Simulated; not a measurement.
# The band structure of CdSe

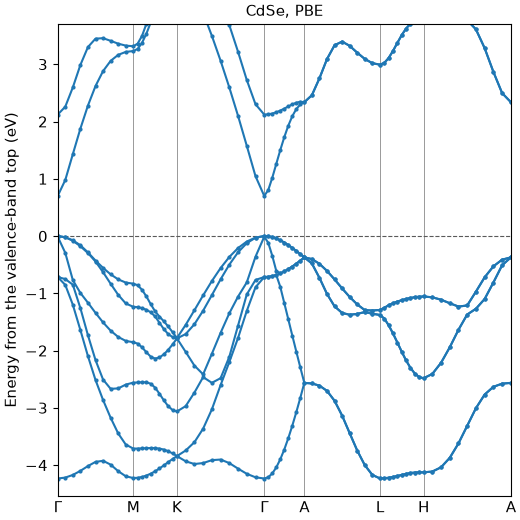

Cadmoselite (CdSe) (space group P6₃mc, No. 186), with a = 4.300 Å and c = 7.020 Å. These bands were calculated with the PBE functional (a plane-wave cutoff of 420 eV and 6 × 6 × 4 k-points). Dots are the computed points. Zero is the top of the valence band.

Both band edges lie at Γ on this path. The gap is 0.70 eV and direct on this path, to within 0.01 eV. The uppermost set of filled bands, six in number, spans 4.2 eV on these lines. PBE as a rule gives too small a gap, so the measured one is probably larger. The run leaves out spin–orbit coupling, which splits some of these bands by up to a few tenths of an eV.

```
point  highest filled (eV)  lowest empty (eV)  difference (eV)
    Γ                 0.00               0.70             0.70
    M                −0.83               3.23             4.06
    K                −1.78               4.39             6.17
    A                −0.37               2.34             2.71
    L                −1.29               2.99             4.28
    H                −1.06               3.80             4.86
```

Some of these levels lie outside the frame of the plot.

The run (SCF and bands, PBE, CdSe, 4 atoms, k-mesh 6×6×4, cutoff 420 eV) took 14 s on 1 × NVIDIA H100 80GB HBM3 (shared by up to 6 runs) with 3 threads of AMD EPYC 7R13 (Zen 3), shared host.
